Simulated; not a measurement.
Geometry relaxation, with input and output: Ru12H2C (part 1 of 3)

Ru12H2C (slab, 15 atoms in the cell), computed with DFT PBE+D3(BJ), scalar-relativistic, plane waves, PAW, no spin polarisation.

The structure derives from an entry of the Crystallography Open Database. The input holds or restrains some coordinates. Forces given for the steps count only the free coordinates.

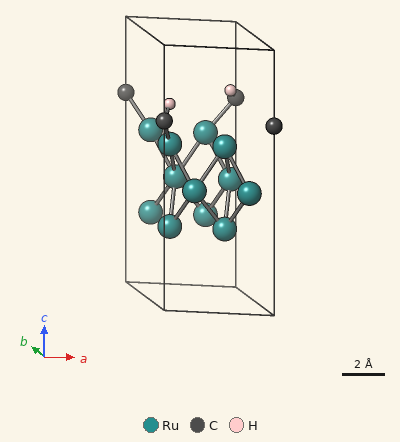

*The input geometry (ball-and-stick view of the cell of the calculation, with the vacuum cut short, seen slightly off an axis). An atom can appear more than once, as a periodic image.*

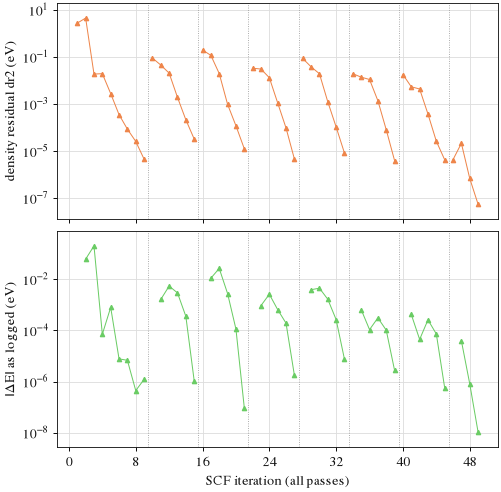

*Convergence of the self-consistent field: density residual dr2 and size of the energy change against the SCF iteration. The dotted lines part the SCF passes of the relaxation: geometry steps, rejected trials and re-solves on a re-selected basis.*

The 8 passes take 4 to 9 iterations each, 49 in all.

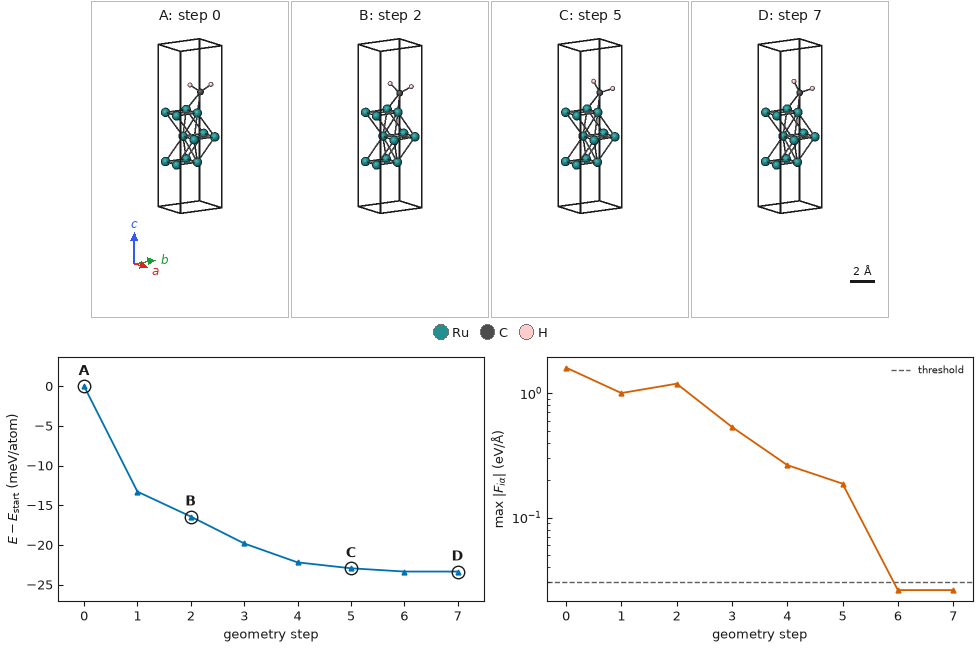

*Frames of the restrained relaxation (ball-and-stick view of the cell of the calculation, with the vacuum cut short (origin shifted), seen slightly off an axis) above the curves, on which the letters mark them (the first geometry is step 0 here and step 1 in the log).*

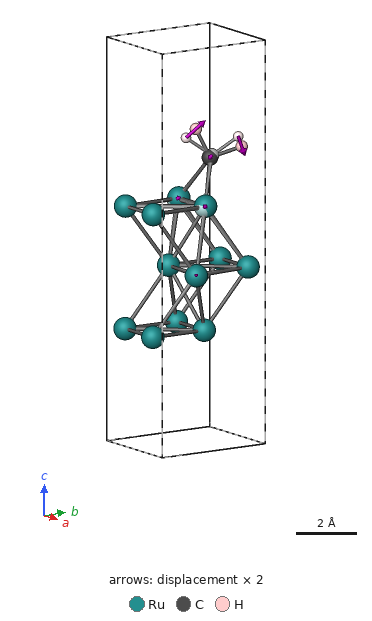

*Start (faint) and end (solid) with the displacements as pink arrows, magnified 2 times (ball-and-stick view of the cell of the calculation, with the vacuum cut short (origin shifted), seen slightly off an axis).*

H14 moves most: 0.45 Å. By element the largest moves are H 0.45 Å, C 0.11 Å, Ru 0.09 Å. The cell stays as it was. Among the contacts that change: Ru10–C13 2.233 → 2.075 Å, Ru12–C13 2.233 → 2.080 Å, Ru6–Ru10 2.591 → 2.709 Å, C13–H15 1.090 → 1.175 Å. Among the angles that change: Ru12–C13–H14 93.3° → 119.0°, Ru10–C13–H14 99.7° → 121.0°, Ru9–C13–H15 80.0° → 58.9°. Over 7 geometry steps the energy falls by 23.3 meV per atom. The largest force component goes from 1.6 to 0.026 eV/Å. (Atoms are counted from 1 in the order of the input.)

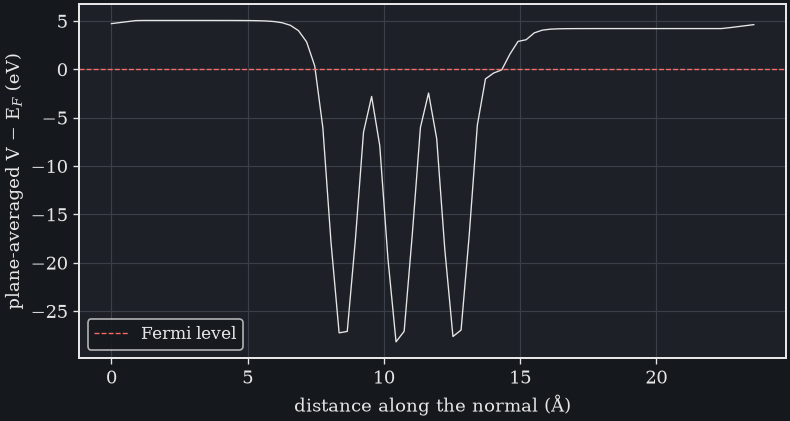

*Plane average of the electrostatic potential energy of an electron across the cell, from the Fermi level.*

The vacuum level lies 4.20 eV above the Fermi level on the upper side and 5.04 eV on the lower.

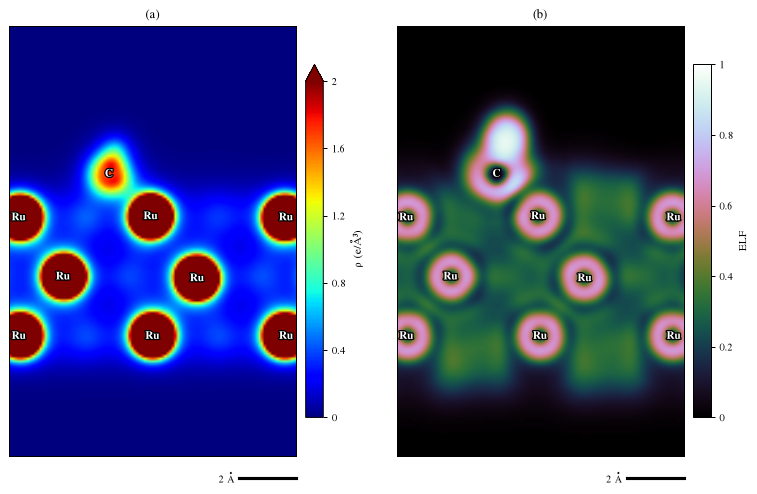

*(a) valence charge density (pseudo); (b) ELF on the (110) plane of the calculation cell, a cut from vacuum to vacuum.*

The section cuts through Ru and C sites. Ru–C (2.08 Å): the density is about 0.86 e/Å³ at the midpoint; the ELF is about 0.35 at the midpoint. Ru–Ru (2.55 Å): the density is about 0.52 e/Å³ at the midpoint; the ELF is about 0.35 at the midpoint (no localised pair between them). Ru–Ru (2.59 Å): the density is about 0.49 e/Å³ at the midpoint; the ELF is about 0.35 at the midpoint (no localised pair between them). The density dies away to nearly zero in the vacuum. The strong features right at Ru lie inside the PAW spheres (semicore, d or f shells) and say nothing about bonding. In a PAW calculation such maps are meaningful between the atoms, not at the nuclei.

The input that produced these results follows, with the program's output.

Input:
```yaml
crystal:
  lattice:
    - [5.3951895541, 0.0, 0.0]
    - [-2.697594777, 4.672371212, 0.0]
    - [0.0, 0.0, 23.8753382569]
  atoms:
    - { symbol: Ru, position: [0.1666666667, 0.3333333333, 0.3560158984] }
    - { symbol: Ru, position: [0.1666666667, 0.8333333333, 0.3560158984] }
    - { symbol: Ru, position: [0.6666666667, 0.3333333333, 0.3560158984] }
    - { symbol: Ru, position: [0.6666666667, 0.8333333333, 0.3560158984] }
    - { symbol: Ru, position: [0.3333333333, 0.1666666667, 0.44275018] }
    - { symbol: Ru, position: [0.3333333333, 0.6666666667, 0.44275018] }
    - { symbol: Ru, position: [0.8333333333, 0.1666666667, 0.44275018] }
    - { symbol: Ru, position: [0.8333333333, 0.6666666667, 0.44275018] }
    - { symbol: Ru, position: [0.1666666667, 0.3333333333, 0.5294846069] }
    - { symbol: Ru, position: [0.1666666667, 0.8333333333, 0.5294846069] }
    - { symbol: Ru, position: [0.6666666667, 0.3333333333, 0.5294846069] }
    - { symbol: Ru, position: [0.6666666667, 0.8333333333, 0.5294846069] }
    - { symbol: C, position: [0.0, 0.0, 0.5964993643] }
    - { symbol: H, position: [-0.1147270064, -0.1922035833, 0.6220286472] }
    - { symbol: H, position: [0.1147270064, 0.1922035833, 0.6220286472] }
basis:
  ecutwfc: 420
kpoints:
  mp_grid: { grid: [6, 6, 1] }
hamiltonian:
  xc: pbe
  dispersion: d3bj
scf:
  occupations: { method: gaussian, width: 0.1 }
output:
  forces: true
  eigenvalues: true
  write_density: true
  write_potential: true
  elf: true
  volumetric_format: npy
relax:
  adjacent_minimum: "off"
  f_tol: 0.03
  max_steps: 70
  constraints: [{ sites: [0, 1, 2, 3] }]
efield:
  axis: 3
  dipole_correction: true
```

Command:
```bash
dft run input.yaml --threads 8 --pin off --max-ram 22528MiB --backend cpu --events-out ev --progress --plain --runs-dir out
```

Log:
```
Engine: dft, x86_64-unknown-linux-gnu
Pseudopotentials: kind: paw
Pseudopotential: Ru, paw, valence charge 16, recommended cutoff 420 eV (normal), Ru.paw
Pseudopotential: C, paw, valence charge 4, recommended cutoff 420 eV (normal), C.paw
Pseudopotential: H, paw, valence charge 1, recommended cutoff 420 eV (normal), H.paw
Functional definition: PBE
  parameter kappa = 0.804
  parameter beta = 0.06672455060314922
  exchange = pbe_x(kappa = kappa, mu = beta*pi^2/3)
  correlation = pbe_c(beta = beta)
Crystal: 15 atoms, lattice volume = 601.857 Å³
Basis set: ecut = 420 eV, 11653 PW (Γ), exchange–correlation on 80×80×320 points (8 copies of the dense FFT grid, shifted against one another)
Bands: 119, of which v1, the nominal top of the filled ones, is band 99 counted from 1 (98 counted from 0)
Symmetry: 1 space group operations
Space group: P1 (ITA 1), of the structure as read, at distance tolerance 8.4e-5 Å
k-points: 20 of 36 (time reversal used)
Non-local potential: Ru, projectors of the file, l = 0: 3, l = 1: 2, l = 2: 2, l = 3: 1
Non-local potential: C, projectors of the file, l = 0: 2, l = 1: 2, l = 2: 1
Non-local potential: H, projectors of the file, l = 0: 2, l = 1: 1
PAW form: soft (Blöchl's): semilocal exchange-correlation on the pseudo side does not see the compensation charge
PAW one-centre angular grid: Ru, 590 points (default); XC on 64 Gauss nodes
PAW one-centre angular grid: C, 110 points (default); XC on 64 Gauss nodes
PAW one-centre angular grid: H, 110 points (default); XC on 64 Gauss nodes
Initial density: superposition of atomic densities (neutral atoms: chi_scale 0, normalization atom), corrected by the library's trained network
Initial wavefunctions: pseudopotential atomic-orbital guess
Functional: x = pbe(κ = 0.804, μ = 0.2195149727645171), c = pbe(β = 0.06672455060314922)
SCF iter   1: F=—  HF=-70824.414805 eV  |F-HF|=—  |Δ(HF+E_count)|=         —  Δρ=1.02e-2  dr2=2.73e0  ethr=1.77e-3  p=0.153 e·Å  D=4.60e-2 V/Å  ΔV_dip=-1.10 eV  dr2_dipole=3.92e-1  V_vac-E_F(+/−)=3.54/4.64 eV  ⟨swp⟩=7.9  Hψ=10320  notcnv=0
efield: sawtooth ramp at fractional position 0.9390 (placed from the atoms, in the widest stretch of the axis that holds none; the zero of the levels goes with the place), width 0.1000; the density the first Hamiltonian is built on has a dipole p = 0.153 e·Å; the dipole correction subtracts the counter field D = 4.60e-2 V/Å, which shifts the + side's vacuum level by -1.10 eV against the − side's; the planar-averaged density in the ramp window peaks in size at 6.8e-6 e/Å³
preconditioner: auto → LDOS  [metal: Δε(μ)=0.001 eV  Ē_g=4.711 eV  σ=0.100 eV  W_gap=0.01  n_scr=94 (ndim 8)  ℏωp=15.3 eV  f_vac=0.643  D(μ)=8.07/eV (n_scr^D=40)  β→1.0]
SCF iter   2: F=—  HF=-70824.476004 eV  |F-HF|=—  |Δ(HF+E_count)|=   6.12e-2  Δρ=1.33e-2  dr2=4.47e0  ethr=1.38e-3  p=0.061 e·Å  D=1.83e-2 V/Å  ΔV_dip=-0.44 eV  dr2_dipole=5.23e-1  V_vac-E_F(+/−)=4.48/4.92 eV  ⟨swp⟩=2.0  Hψ=2942  notcnv=0  defer=182
SCF iter   3: F=—  HF=-70824.275242 eV  |F-HF|=—  |Δ(HF+E_count)|=   2.01e-1  Δρ=1.44e-3  dr2=1.87e-2  ethr=1.38e-3  p=0.096 e·Å  D=2.90e-2 V/Å  ΔV_dip=-0.69 eV  dr2_dipole=5.66e-4  V_vac-E_F(+/−)=4.23/4.92 eV  ⟨swp⟩=2.1  Hψ=2894  notcnv=0  defer=142
SCF iter   4: F=—  HF=-70824.275312 eV  |F-HF|=—  |Δ(HF+E_count)|=   7.06e-5  Δρ=1.00e-3  dr2=1.94e-2  ethr=9.45e-6  p=0.096 e·Å  D=2.90e-2 V/Å  ΔV_dip=-0.69 eV  dr2_dipole=1.49e-3  V_vac-E_F(+/−)=4.31/5.00 eV  ⟨swp⟩=3.6  Hψ=5644  notcnv=0  defer=96
SCF iter   5: F=—  HF=-70824.274516 eV  |F-HF|=—  |Δ(HF+E_count)|=   7.96e-4  Δρ=4.05e-4  dr2=2.77e-3  ethr=9.45e-6  p=0.097 e·Å  D=2.93e-2 V/Å  ΔV_dip=-0.70 eV  dr2_dipole=1.65e-4  V_vac-E_F(+/−)=4.33/5.03 eV  ⟨swp⟩=1.9  Hψ=2456  notcnv=0  defer=96
SCF iter   6: F=—  HF=-70824.274509 eV  |F-HF|=—  |Δ(HF+E_count)|=   7.69e-6  Δρ=1.33e-4  dr2=3.54e-4  ethr=1.40e-6  p=0.099 e·Å  D=2.99e-2 V/Å  ΔV_dip=-0.71 eV  dr2_dipole=9.00e-5  V_vac-E_F(+/−)=4.34/5.05 eV  ⟨swp⟩=1.9  Hψ=2512  notcnv=0  defer=94
SCF iter   7: F=—  HF=-70824.274515 eV  |F-HF|=—  |Δ(HF+E_count)|=   6.74e-6  Δρ=8.21e-5  dr2=8.55e-5  ethr=1.79e-7  p=0.101 e·Å  D=3.02e-2 V/Å  ΔV_dip=-0.72 eV  dr2_dipole=9.03e-6  V_vac-E_F(+/−)=4.34/5.06 eV  ⟨swp⟩=2.0  Hψ=3277  notcnv=0  defer=96
SCF iter   8: F=—  HF=-70824.274516 eV  |F-HF|=—  |Δ(HF+E_count)|=   4.42e-7  Δρ=3.63e-5  dr2=2.58e-5  ethr=1.14e-8  p=0.101 e·Å  D=3.05e-2 V/Å  ΔV_dip=-0.73 eV  dr2_dipole=6.18e-6  V_vac-E_F(+/−)=4.34/5.07 eV  ⟨swp⟩=24.4  Hψ=26626  notcnv=0
SCF iter   9: F=-70824.274514 eV  HF=-70824.274517 eV  |F-HF|=2.84e-6  |Δ(HF+E_count)|=   1.21e-6  Δρ=1.66e-5  dr2=4.55e-6  ethr=1.14e-8  p=0.102 e·Å  D=3.07e-2 V/Å  ΔV_dip=-0.73 eV  dr2_dipole=7.63e-7  V_vac-E_F(+/−)=4.34/5.07 eV  ⟨swp⟩=14.9  Hψ=21753  notcnv=0
SCF 1 converged in 9 iterations: F = -70824.274514 eV  dr2 = 4.55e-6
  greatest PAW one-centre occupation: 0.998 electrons in one spin orbital (limit 2), on the Ru atom at site 10 (counted from 0), in its partial waves of l = 0
relax step   1: F+E_penalty+E_count = -70824.27451417 eV  Δ(F+E_penalty+E_count) = +0.000e0 eV  max|allowed force component| = 1.607e0 eV/Å  Δτ_max = 0.0000 Å  (9 SCF iters, dr2 threshold 2.25e-5 eV, accepted)
Initial density: handed on by an earlier stage of this run
Initial wavefunctions: those handed on with the density
iter 1 solved again at ethr=4.51e-5 eV; its pass at ethr=3.10e-3 eV (dr2=8.93e-2 eV) is discarded
```

The PBE+D3(BJ) relaxation behind this (15 atoms in its input) took 4.5 min on 8 threads of Intel Xeon at 2.5 GHz (Skylake/Cascade Lake), with a peak memory of 3.2 GiB. The host was shared with other jobs. The program was a development build.
